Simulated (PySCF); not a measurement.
# Run report: AlH$_{5}$SO$_{3}$, property calculation

AlH$_{5}$SO$_{3}$, SMILES [OH][Al-]([OH])([OH])[SH2+], computed with SVWN5/STO-3G, RKS (PySCF 2.14.0).

The geometry comes from this level: PBE0-D4/def2-TZVP.

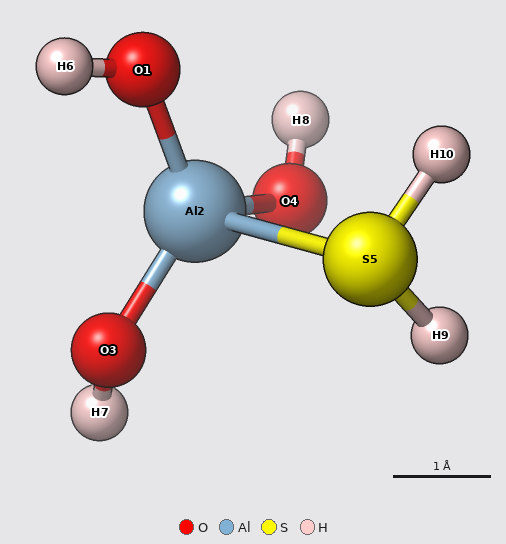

The input geometry (ball-and-stick view, seen at a tilt; atoms are numbered from 1 in the order of the input). Sticks mark near contacts. Bond lengths as drawn: Al–O 1.71 Å, Al–S 2.53 Å, H–O 0.96 Å and H–S 1.34 Å.

**Key numbers**

```csv
quantity,value
outcome,converged
total energy,−854.686882 hartree
basis functions,38
HOMO,−0.18 eV
LUMO,4.28 eV
dipole moment,2.65 D
hardware,"1 thread of Arm Neoverse V1, 24 GiB of memory available, shared host"
wall time,5.4 s
peak memory,0.17 GiB
```

**The input (run.py)**
```python
import numpy
from pyscf import gto, scf, dft, lo

molecule = gto.M(
    atom='''
O       -1.809600      -0.372400      -0.491500
Al      -0.258200      -0.465500       0.221000
O       -0.101700      -0.405000       1.921700
O        0.972000      -1.252000      -0.673100
S        0.425500       1.929400      -0.216200
H       -2.595400      -0.309500       0.048000
H        0.548100      -0.940500       2.372700
H        0.756500      -1.740800      -1.465200
H        1.746600       1.688300      -0.159400
H        0.399300       1.816800      -1.554900
''',
    charge=0,
    basis='sto-3g',
    verbose=4,
    max_memory=1860,
    spin=0,
)

ks = dft.RKS(molecule)
ks.xc = 'svwn'
ks.grids.level = 4
ks.conv_tol = 1e-10
ks.kernel()
if not ks.converged:
    ks = ks.newton().run(ks.mo_coeff, ks.mo_occ)

e_final = ks.e_tot
print(f'total energy: {e_final:.8f} hartree')
ks.analyze()
quad = ks.quad_moment()
occ = ks.mo_coeff[:, ks.mo_occ > 0]
iaos = lo.vec_lowdin(lo.iao.iao(molecule, occ), ks.get_ovlp())
c = iaos.T @ ks.get_ovlp() @ occ
pop_iao, q_iao = scf.hf.mulliken_pop(lo.iao.reference_mol(molecule), (c * ks.mo_occ[ks.mo_occ > 0]) @ c.T, numpy.eye(c.shape[0]), verbose=0)
print('IAO charges', numpy.round(q_iao, 4))
```

Command:
```bash
OMP_NUM_THREADS=1 python run.py
```

**Log**
```
PySCF version 2.14.0

[INPUT] num. atoms = 10
[INPUT] num. electrons = 58
[INPUT] charge = 0
[INPUT] spin (= nelec alpha-beta = 2S) = 0
[INPUT] symmetry False subgroup None
[INPUT] Mole.unit = angstrom
[INPUT] Symbol           X                Y                Z      unit          X                Y                Z       unit  Magmom
[INPUT]  1 O     -1.809600000000  -0.372400000000  -0.491500000000 AA   -3.419648395013  -0.703734008788  -0.928800390224 Bohr   0.0
[INPUT]  2 Al    -0.258200000000  -0.465500000000   0.221000000000 AA   -0.487927285363  -0.879667510985   0.417629473529 Bohr   0.0
[INPUT]  3 O     -0.101700000000  -0.405000000000   1.921700000000 AA   -0.192185146868  -0.765339080449   3.631486693577 Bohr   0.0
[INPUT]  4 O      0.972000000000  -1.252000000000  -0.673100000000 AA    1.836813793077  -2.365937107955  -1.271974654445 Bohr   0.0
[INPUT]  5 S      0.425500000000   1.929400000000  -0.216200000000 AA    0.804078466002   3.646037584736  -0.408558788131 Bohr   0.0
[INPUT]  6 H     -2.595400000000  -0.309500000000   0.048000000000 AA   -4.904595183696  -0.584870235553   0.090706853979 Bohr   0.0
[INPUT]  7 H      0.548100000000  -0.940500000000   2.372700000000 AA    1.035758888874  -1.777287420153   4.483753175756 Bohr   0.0
[INPUT]  8 H      0.756500000000  -1.740800000000  -1.465200000000 AA    1.429577813233  -3.289635237643  -2.768826717713 Bohr   0.0
[INPUT]  9 H      1.746600000000   1.688300000000  -0.159400000000 AA    3.300595649165   3.190424616103  -0.301222344256 Bohr   0.0
[INPUT] 10 H      0.399300000000   1.816800000000  -1.554900000000 AA    0.754567641539   3.433254423110  -2.938335151086 Bohr   0.0

nuclear repulsion = 299.68180491059
number of shells = 24
number of NR pGTOs = 114
number of NR cGTOs = 38
basis = sto-3g
ecp = {}

******** <class 'pyscf.dft.rks.RKS'> ********
method = RKS
initial guess = minao
damping factor = 0
level_shift factor = 0
DIIS = <class 'pyscf.scf.diis.CDIIS'>
diis_start_cycle = 1
diis_space = 8
diis_damp = 0
SCF conv_tol = 1e-10
SCF conv_tol_grad = None
SCF max_cycles = 50
direct_scf = True
direct_scf_tol = 1e-13
XC library pyscf.dft.libxc version 7.0.0
    S. Lehtola, C. Steigemann, M. J.T. Oliveira, and M. A.L. Marques.,  SoftwareX 7, 1–5 (2018)
XC functionals = svwn
    P. A. M. Dirac.,  Math. Proc. Cambridge Philos. Soc. 26, 376 (1930)
    F. Bloch.,  Z. Phys. 57, 545 (1929)
    S. H. Vosko, L. Wilk, and M. Nusair.,  Can. J. Phys. 58, 1200 (1980)
radial grids:
    Treutler-Ahlrichs [JCP 102, 346 (1995); DOI:10.1063/1.469408] (M4) radial grids

becke partition: Becke, JCP 88, 2547 (1988); DOI:10.1063/1.454033
pruning grids: <function nwchem_prune>
grids dens level: 4
symmetrized grids: False
atomic radii adjust function: <function treutler_atomic_radii_adjust>
small_rho_cutoff = 0
Set gradient conv threshold to 1e-05
Initial guess from minao.
tot grids = 220704
init E= -854.84731968497
  HOMO = -0.343329967995281  LUMO = -0.0240287956655067  gap/eV = 8.68863
cycle= 1 E= -854.278192052439  delta_E= 0.569  |g|= 1.05  |ddm|= 3.73
  HOMO = 0.179945525170348  LUMO = 0.205392731161353  gap/eV = 0.69245
cycle= 2 E= -847.415829245624  delta_E= 6.86  |g|= 3.05  |ddm|= 8.69
  HOMO = 0.0448845281722964  LUMO = 0.152748242003579  gap/eV = 2.93512
cycle= 3 E= -854.414893080577  delta_E=   -7  |g|= 0.717  |ddm|= 8.46
  HOMO = -0.0407482632105288  LUMO = 0.191917643043896  gap/eV = 6.33116
cycle= 4 E= -854.642752183343  delta_E= -0.228  |g|= 0.272  |ddm|= 1.23
  HOMO = -0.0394823575497592  LUMO = 0.20676288384813  gap/eV = 6.70067
cycle= 5 E= -854.68044217651  delta_E= -0.0377  |g|= 0.116  |ddm|= 0.575
  HOMO = -0.0190768024202712  LUMO = 0.17808770894273  gap/eV = 5.36512
cycle= 6 E= -854.685956303395  delta_E= -0.00551  |g|= 0.0433  |ddm|= 0.195
  HOMO = -0.00900576634125883  LUMO = 0.164816219632296  gap/eV = 4.72994
cycle= 7 E= -854.686697148099  delta_E= -0.000741  |g|= 0.0209  |ddm|= 0.0936
  HOMO = -0.00676065714975782  LUMO = 0.157802147428518  gap/eV = 4.47798
cycle= 8 E= -854.686881297989  delta_E= -0.000184  |g|= 0.000981  |ddm|= 0.0438
  HOMO = -0.00656206850458341  LUMO = 0.157491403780635  gap/eV = 4.46412
cycle= 9 E= -854.686881741365  delta_E= -4.43e-07  |g|= 0.000305  |ddm|= 0.00239
  HOMO = -0.00648834411899735  LUMO = 0.15738993111602  gap/eV = 4.45936
cycle= 10 E= -854.68688178011  delta_E= -3.87e-08  |g|= 0.000116  |ddm|= 0.000752
  HOMO = -0.00647190526943442  LUMO = 0.157371375863758  gap/eV = 4.45840
cycle= 11 E= -854.686881784819  delta_E= -4.71e-09  |g|= 2.43e-05  |ddm|= 0.00023
  HOMO = -0.00647433059069835  LUMO = 0.157373676308679  gap/eV = 4.45853
cycle= 12 E= -854.686881785048  delta_E= -2.29e-10  |g|= 8.66e-07  |ddm|= 4.45e-05
  HOMO = -0.00647437376242399  LUMO = 0.157373686739669  gap/eV = 4.45853
cycle= 13 E= -854.68688178505  delta_E= -2.05e-12  |g|= 1.26e-07  |ddm|= 2.41e-06
  HOMO = -0.00647439138831196  LUMO = 0.157373675679053  gap/eV = 4.45853
```

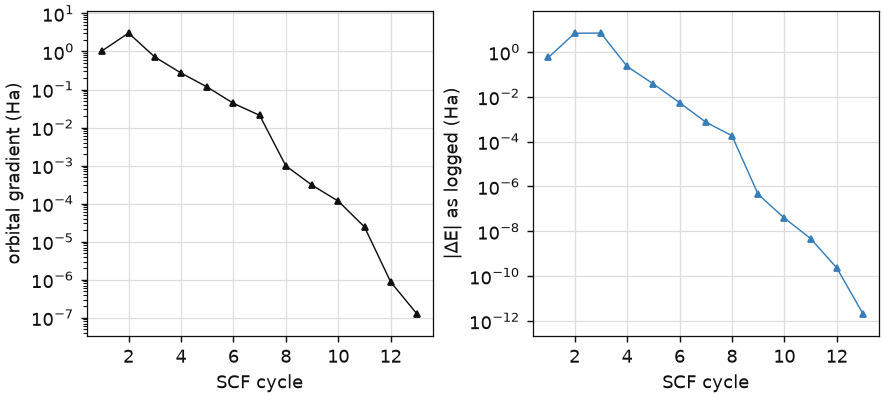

Convergence of the self-consistent field: orbital gradient and size of the energy change against the SCF cycle. The residual comes down, with one marked jump up, by a factor of about 3, at step 2.

```
Extra cycle  E= -854.68688178505  delta_E= 6.82e-13  |g|= 1.72e-07  |ddm|= 6.42e-07
converged SCF energy = -854.68688178505
total energy: -854.68688179 hartree
**** SCF Summaries ****
Total Energy =                        -854.686881785049536
Nuclear Repulsion Energy =             299.681804910590017
One-electron Energy =                -1793.757991945960157
Two-electron Energy =                  639.389305250320604
Two-electron Coulomb Energy =          707.807527424379145
DFT Exchange-Correlation Energy =      -68.418222174058556
HOMO-LUMO gap [eV] =                     4.458533001600924
**** MO energy ****
MO #1   energy= -86.6467140291327  occ= 2
MO #2   energy= -54.4135948369544  occ= 2
MO #3   energy= -18.1674563937611  occ= 2
MO #4   energy= -18.1656506170962  occ= 2
MO #5   energy= -18.1651187521392  occ= 2
MO #6   energy= -7.36135727286801  occ= 2
MO #7   energy= -5.42244368547195  occ= 2
MO #8   energy= -5.41558264631578  occ= 2
MO #9   energy= -5.40038625247914  occ= 2
MO #10  energy= -3.64442191959981  occ= 2
MO #11  energy= -2.22017440393429  occ= 2
MO #12  energy= -2.21824591264377  occ= 2
MO #13  energy= -2.21811908087939  occ= 2
MO #14  energy= -0.739110177991292 occ= 2
MO #15  energy= -0.724734813191289 occ= 2
MO #16  energy= -0.722809695068326 occ= 2
MO #17  energy= -0.665686775008914 occ= 2
MO #18  energy= -0.385087336588372 occ= 2
MO #19  energy= -0.322012592581877 occ= 2
MO #20  energy= -0.276182721306412 occ= 2
MO #21  energy= -0.26279428662712  occ= 2
MO #22  energy= -0.258572465742219 occ= 2
MO #23  energy= -0.183863265277085 occ= 2
MO #24  energy= -0.0768476321343786 occ= 2
MO #25  energy= -0.0474906908718175 occ= 2
MO #26  energy= -0.0450854818453962 occ= 2
MO #27  energy= -0.0315170313295001 occ= 2
MO #28  energy= -0.00878398907956701 occ= 2
MO #29  energy= -0.00647439138831196 occ= 2
MO #30  energy= 0.157373675679053  occ= 0
MO #31  energy= 0.207284345190418  occ= 0
MO #32  energy= 0.232934620202001  occ= 0
MO #33  energy= 0.312859079671382  occ= 0
MO #34  energy= 0.375869398175532  occ= 0
MO #35  energy= 0.378568745832137  occ= 0
MO #36  energy= 0.462215086085826  occ= 0
MO #37  energy= 0.551512137404154  occ= 0
MO #38  energy= 0.561507342484049  occ= 0
 ** Mulliken pop on meta-lowdin orthogonal AOs  **
 ** Mulliken pop  **
pop of  0 O 1s            1.99980
pop of  0 O 2s            1.67820
pop of  0 O 2px           1.21552
pop of  0 O 2py           1.86352
pop of  0 O 2pz           1.59856
pop of  1 Al 1s           2.00000
pop of  1 Al 2s           1.99979
pop of  1 Al 3s           0.91600
pop of  1 Al 2px          1.99652
pop of  1 Al 2py          1.99630
pop of  1 Al 2pz          1.99652
pop of  1 Al 3px          0.53922
pop of  1 Al 3py          0.53533
pop of  1 Al 3pz          0.53932
pop of  2 O 1s            1.99980
pop of  2 O 2s            1.67822
pop of  2 O 2px           1.58995
pop of  2 O 2py           1.66957
pop of  2 O 2pz           1.41643
pop of  3 O 1s            1.99980
pop of  3 O 2s            1.68007
pop of  3 O 2px           1.65000
pop of  3 O 2py           1.64557
pop of  3 O 2pz           1.38452
pop of  4 S 1s            2.00000
pop of  4 S 2s            1.99923
pop of  4 S 3s            1.76504
pop of  4 S 2px           1.99857
pop of  4 S 2py           1.99956
pop of  4 S 2pz           1.99855
pop of  4 S 3px           1.13836
pop of  4 S 3py           1.80090
pop of  4 S 3pz           1.12061
pop of  5 H 1s            0.88103
pop of  6 H 1s            0.88213
pop of  7 H 1s            0.88260
pop of  8 H 1s            0.97178
pop of  9 H 1s            0.97310
 ** Mulliken atomic charges  **
charge of    0O =     -0.35560
charge of    1Al =      0.48100
charge of    2O =     -0.35398
charge of    3O =     -0.35997
charge of    4S =      0.17919
charge of    5H =      0.11897
charge of    6H =      0.11787
charge of    7H =      0.11740
charge of    8H =      0.02822
charge of    9H =      0.02690
Dipole moment(X, Y, Z, Debye):  1.47094,  1.77228, -1.31160
Traceless quadrupole moment (Debye*A):

IAO charges [-0.6854  1.1352 -0.6842 -0.6861  0.0844  0.2254  0.2242  0.2239  0.0819
  0.0806]
```

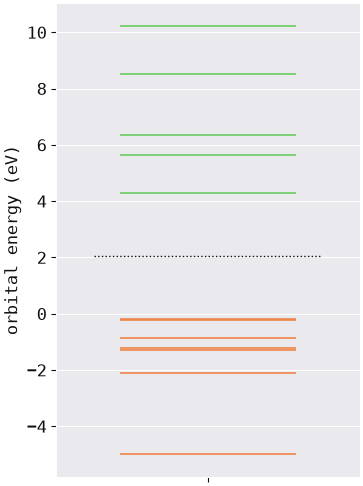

Orbital energies near the frontier; the dotted line parts filled from empty levels, and levels within 0.02 eV of each other stand side by side. Highest filled −0.18 eV, lowest empty 4.28 eV, 4.46 eV apart.
